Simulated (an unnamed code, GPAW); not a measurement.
## Second-order optical response of CdBrCl (model structure)

Aim: the second-order susceptibility of CdBrCl (model structure), which has no centre of inversion. The cell was made here by substitution or stacking, whether or not such a phase is known. The cell is first relaxed with the unnamed code.

Program: GPAW 26.7.0. Level of theory: DFT, PBE, plane-wave PAW (GPAW data sets), scalar-relativistic, independent-particle second-harmonic generation. Results are calculated unless marked as measured.

**1. Starting point**

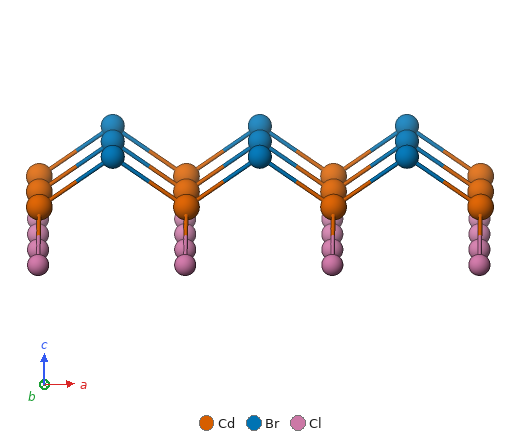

The cell as given, nearly edge on (cadmium orange, bromine blue, chlorine pink). 3×3×1 cells are drawn. Some periodic images of atoms are drawn too.

The cell holds 3 atoms: 1 Cd, 1 Br and 1 Cl. Cell: a = 4.307 Å, b = 4.304 Å, c = 29.704 Å, α = 90.0°, β = 90.0°, γ = 89.9°. The Cl of the upper face replaced by Br in a single layer of CdCl2. Vacuum lies along c. The height across the vacuum is the one that the program set for its solve, not the one typed.

**2. Relaxation**

Spectra hang on bond lengths, so the cell is first brought to its minimum.

This step: DFT, PBE, plane-wave PAW, default files, scalar-relativistic, relaxation (unnamed code).

The input, input.yaml:

```yaml
crystal:
  lattice:
    - [4.30688265, 0.0, 0.0]
    - [0.00685821, 4.30353311, 0.0]
    - [0.0, 0.0, 18.82076046]
  atoms:
    - { symbol: Cd, position: [0.00858746, 0.49800599, 0.5001266] }
    - { symbol: Br, position: [0.50758646, 0.51474692, 0.57842594] }
    - { symbol: Cl, position: [0.0, 0.0, 0.42157406] }
  periodic: [true, true, false]
kpoints:
  mp_grid: { grid: [5, 5, 1] }
scf:
  occupations: { method: fermi_dirac, width: 0.05 }
hamiltonian:
  xc: pbe
output:
  forces: true
  stress: true
relax:
  f_tol: 0.02
  max_steps: 50
  cell: {}
```

On the command line:

```console
dft run input.yaml --threads 1 --pin off --max-ram 4096MiB --backend cpu --events-out ev --progress --plain --runs-dir out
```

Numbers of over 12 decimals in the logs are rounded to 6 here.

The log of the run:

```text
[...]
F+E_penalty+E_count = -12120.00766633 eV   max|allowed force component| = 3.187e-3 eV/Å   (the final SCF, on the basis selected at the relaxed cell)
  cell:  # Å, volume = 511.5493 Å³
    - [4.209143, -0.000595433, 0]
    - [0.0061076, 4.091445, 0]
    - [0, 0, 29.704143]
  atoms:
    - { symbol: Cd, position: [0.00546726, 0.504506, 0.315312] }
    - { symbol: Br, position: [0.505430, 0.503823, 0.369125] }
    - { symbol: Cl, position: [0.005277, 0.00442373, 0.266054] }
[key lines of the parts left out:]
SCF converged after 7 iterations
Free energy (F): -12120.007666 eV
Fermi energy:    -5.725579 eV
P = ½ c Tr σ = -0.0126 N/m
```

Wall time 68 s (1 thread of Arm Neoverse V2, shared host); peak memory 0.57 GiB.

With the open boundary the program solves in a cell lengthened to 29.7 Å along the normal; volumes below are of that cell.

The steps of the relaxation:

```
step  energy less that of the first step (eV)  largest force component (eV/Å)  volume (Å³)
   1                                   0.0000                          0.7517       550.56
   2                                  -0.0469                          0.2614       542.72
   3                                  -0.0565                          0.0448       537.80
   4                                  -0.0662                          0.0956       523.67
   5                                  -0.0694                          0.0532       513.35
   6                                  -0.0698                          0.0032       511.55
  7*                                  -0.0687                          0.0032       511.55
```

Relaxation steps marked * repeat the geometry before them on a plane-wave basis chosen anew for their cell, so energy and pressure can jump there.

```
cell as run  before  after  change
      a (Å)   4.307  4.209  -2.3 %
      b (Å)   4.304  4.091  -4.9 %
      γ (°)   89.91  89.92  +0.0 %
```

The atoms that moved most (Å, along periodic axes as changes of fractional coordinates times the final cell, across vacuum about the mean position):

```
atom      dx      dy      dz  length
 Br2  -0.009  -0.045   0.078   0.090
 Cd1  -0.013   0.027  -0.047   0.055
 Cl3   0.022   0.018  -0.031   0.043
```

The relaxed structure:

```
Cd Br Cl
1.0
     4.20914   -0.00060    0.00000
     0.00611    4.09145    0.00000
     0.00000    0.00000   29.70414
Cd Br Cl
1 1 1
Direct
  0.00547 0.50451 0.31531
  0.50543 0.50382 0.36913
  0.00528 0.00442 0.26605
```

The relaxation ends with a largest force component of 0.0032 eV/Å.

**3. Ground state**

First the ground state: is it a metal or has it a gap?

This step: DFT, PBE, plane-wave PAW (GPAW data sets), scalar-relativistic, ground state (GPAW 26.7.0).

The cell differs from the one that the last finished run ended in (c 29.704 → 18.821 Å).

The input, gs.py:

```python
from ase import Atoms
from ase.dft.bandgap import bandgap
from gpaw import GPAW, PW, FermiDirac

atoms = Atoms(['Cd', 'Br', 'Cl'],
              cell=[[4.209142568100, -0.000595432700, 0.000000000000],
                    [0.006107600600, 4.091445326300, 0.000000000000],
                    [0.000000000000, 0.000000000000, 18.820760460000]],
              scaled_positions=[[0.005467260400, 0.504506336900, 0.496405499400],
                                [0.505429654900, 0.503822842500, 0.581337050700],
                                [0.005277004600, 0.004423730600, 0.418662949300]],
              pbc=[True, True, False])
atoms.calc = GPAW(mode=PW(500), xc='PBE', kpts={'size': (5, 6, 1), 'gamma': True},
                  occupations=FermiDirac(0.05), maxiter=150, txt='gs.txt')
print('energy (eV)', atoms.get_potential_energy())
print('Fermi level (eV)', atoms.calc.get_fermi_level())
print('valence electrons', atoms.calc.get_number_of_electrons())
print('gap (eV)', bandgap(atoms.calc, output=None)[0])
print('direct gap (eV)', bandgap(atoms.calc, direct=True, output=None)[0])
atoms.calc.write('gs.gpw')
```

On the command line:

```console
OMP_NUM_THREADS=1 python gs.py
```

The log of the run:

```text
__  _  _
 | _ |_)|_||  |
 |__||  | ||/\| - 26.7.0

Versions:
  Python: 3.12.14
  ASE:    3.29.0
  Numpy:  2.5.5
  Scipy:  1.18.1
  Libxc:  7.0.0

Input parameters:
  mode=PW(ecut=500.0),
  kpts=MonkhorstPack(size=(5, 6, 1), gamma=True),
  maxiter=150,
  occupations=Occupations(name='fermi-dirac', width=0.05, fixmagmom=False),
  xc=XC(name='PBE')

Diagonalizing LCAO Hamiltonian
Converting LCAO to pw mode

[...]
|         15 |         1.838 |     0.000 |
|         16 |         2.064 |     0.000 |

Gap: 3.003 eV
Transition (v -> c):
  (s=0, k=12, n=12, [0.40, 0.00, 0.00]) -> (s=0, k=0, n=13, [0.00, 0.00, 0.00])
Direct/indirect transitions are different
Direct gap: 3.074 eV
Transition at: (s=0, k=0, n=12, [0.00, 0.00, 0.00])
vacuum-level: 2.247  # V

--- standard output ---
energy (eV) -7.214698
Fermi level (eV) -3.321387
valence electrons 26.0
gap (eV) 3.003366
direct gap (eV) 3.074075
[key lines of the parts left out:]
Converged in 9 steps
Free energy:      -7.214698
dipole moment: (-28.702313, -14.907394, 0.028888)  # |e|*Ang
```

Numbers from this step:

```
energy                 : -7.215 eV
Fermi energy           : -3.321 eV
gap on the k-mesh      : 3.003 eV
direct gap on the mesh : 3.074 eV
electrons              : 26
```

There is a gap, 3.00 eV on this mesh (points off the mesh can give less).

**4. Momentum matrix elements**

Second-order sums need momentum matrix elements between all pairs of bands on a mesh that isn't folded by the point group.

This step: DFT, PBE, plane-wave PAW (GPAW data sets), scalar-relativistic, bands at fixed density, momentum matrix elements (GPAW 26.7.0).

The input, nlo.py:

```python
from ase.dft.bandgap import bandgap
from gpaw import GPAW, FermiDirac
from gpaw.nlopt.matrixel import make_nlodata

calc = GPAW('gs.gpw').fixed_density(kpts={'size': (12, 12, 1), 'gamma': True}, nbands=35, convergence={'bands': 29},
                                    occupations=FermiDirac(0.001), symmetry={'point_group': False, 'time_reversal': True}, txt='nlo.txt')
print('gap (eV)', bandgap(calc, output=None)[0])
print('direct gap (eV)', bandgap(calc, direct=True, output=None)[0])
print('top band over the Fermi level (eV)', min(calc.get_eigenvalues(kpt=k)[28] for k in range(len(calc.get_ibz_k_points()))) - calc.get_fermi_level())
calc.write('nlo.gpw', mode='all')
make_nlodata('nlo.gpw', ni=1, nf=29).write('mml.npz')
```

On the command line:

```console
OMP_NUM_THREADS=1 python nlo.py
```

The log of the run:

```text
Diagonalizing LCAO Hamiltonian
Converting LCAO to pw mode
convergence criteria:
- Maximum integral of absolute [eigenst]ate change: 4e-08 eV^2 / valence electron
maximum number of iterations: 150

SCF iterations
|iter     |      energy | eigst |  dens |
|iter:   1||             | +2.66 |       |
|iter:   2||             | +1.45 |       |
|iter:   3||             | +0.58 |       |
[...]
|iter:  12||             | -6.69 |       |
|iter:  13||             | -7.28 |       |
|iter:  14||             | -7.70c|       |
SCF steps: 14
  __  _  _
 | _ |_)|_||  |
[...]
Versions:
  Python: 3.12.14
  ASE:    3.29.0
  Numpy:  2.5.5
  Scipy:  1.18.1
  Libxc:  7.0.0

Input parameters:
  mode=PW(ecut=500.0),
  convergence={'bands': 29},
  gpts=array([24, 24, 98]),
  kpts=MonkhorstPack(size=(12, 12, 1), gamma=True),
  maxiter=150,
  nbands=35,
  occupations=Occupations(name='fermi-dirac', width=0.001, fixmagmom=False),
  parallel={},
  symmetry=Symmetry(point_group=False),
  xc=XC(name='PBE')

--- standard output ---
gap (eV) 2.995282
direct gap (eV) 3.074075
top band over the Fermi level (eV) 10.089706
Calculating momentum matrix elements for spin channel 0.
```

**5. Second-harmonic generation**

χ(2) couples two photons to one and vanishes in a crystal with a centre of inversion.

This step: DFT, PBE, plane-wave PAW (GPAW data sets), scalar-relativistic, independent-particle second-harmonic generation (GPAW 26.7.0).

The input, shg.py:

```python
import numpy as np
from gpaw.mpi import world
from gpaw.nlopt.basic import NLOData
from gpaw.nlopt.shg import get_shg

nlodata = NLOData.load('mml.npz', comm=world)
w = np.linspace(0.05, 6, 121)
for pol in ['xxx', 'xxy', 'xxz']:
    x = get_shg(nlodata, freqs=w, eta=0.05, pol=pol, eshift=0, gauge='lg', out_name=f'shg_{pol}.npy')
    np.savetxt(f'shg_{pol}.txt', np.c_[w, x[1].real * 1e12, x[1].imag * 1e12], fmt='%.5g', header='eV, Re and Im chi(2) in pm/V')
```

On the command line:

```console
OMP_NUM_THREADS=1 python shg.py
```

The log of the run:

```text

--- standard output ---
Calculating SHG spectrum (in 1 cores).
Calculation in the lg gauge for element xxx.

Calculating SHG spectrum (in 1 cores).
Calculation in the lg gauge for element xxy.

Calculating SHG spectrum (in 1 cores).
Calculation in the lg gauge for element xxz.
```

Read-outs, printed or worked out from the files:

```
largest chi(2) component at low energy : 9.536 nm pm/V
largest chi(2) at a resonance          : 170.1 nm pm/V
```

The |χ(2)(−2ω;ω,ω)| by pump photon energy; values in nm pm/V:

```
pump photon energy (eV)      xxx     xxy   xxz
                   0.25  0.00258  0.0193  9.71
                   0.50  0.00264  0.0203  10.3
                   0.75  0.00271  0.0223  11.4
                   1.00  0.00276  0.0256  13.3
                   1.25  0.00261  0.0312  16.6
                   1.50  0.00146  0.0427  23.6
                   1.75   0.0175  0.0568  42.4
                   2.00  0.00533  0.0936  47.1
                   2.25   0.0387   0.140  78.2
                   2.50   0.0731   0.190  84.5
                   2.75   0.0161   0.125  62.0
                   3.00   0.0245   0.132  53.3
                   3.25   0.0416   0.176  63.0
                   3.50   0.0361   0.165  37.9
                   3.75   0.0820   0.142  83.7
                   4.00   0.0684   0.260  57.1
                   4.25   0.0663   0.145  49.9
                   4.50    0.210   0.215  68.9
                   4.75    0.354   0.486  36.4
                   5.00   0.0994   0.212  26.8
                   5.25   0.0496  0.0857  40.7
                   5.50   0.0219  0.0720  26.6
                   5.75   0.0291  0.0281  29.6
                   6.00   0.0430   0.161  43.5
```

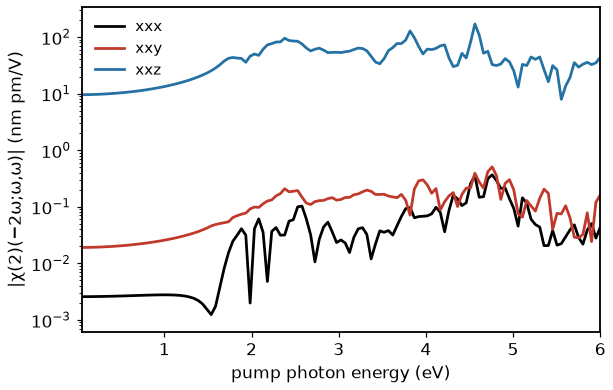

|χ(2)(−2ω;ω,ω)|, plotted against pump photon energy.

**6. Outcome**

```
largest chi(2) component at low energy (second-harmonic generation, xxz) : 9.54 nm pm/V
```

What this shows: The largest component at low energy is 9.54 nm pm/V; the highest resonance of the components run reaches 170 nm pm/V on the program's fine grid, a height that hangs on mesh and broadening. Heights and fine structure depend on the k-mesh and the broadening typed. These are independent-particle sums without local fields or excitons, and a gap that is too small makes χ(2) too large. The scripts print values over the cell's volume; the tables give them times the cell height, 1.88 nm. Besides steps told in other documents, this task had 1 run with a known fault of program or setting; those not told in a step above aren't shown.

[Machine, clock and banner lines and Python warnings are left out of the logs.]

[Logs are printed without paths, hosts, clocks, repeated set-up lines and the standing remarks that a program may print on its own settings, such as how far it seeks lower states.]

[Hosts, paths, dates, database ids (printed as entryN), source tags and the programs' standing remarks are cut or masked in the printed files.]
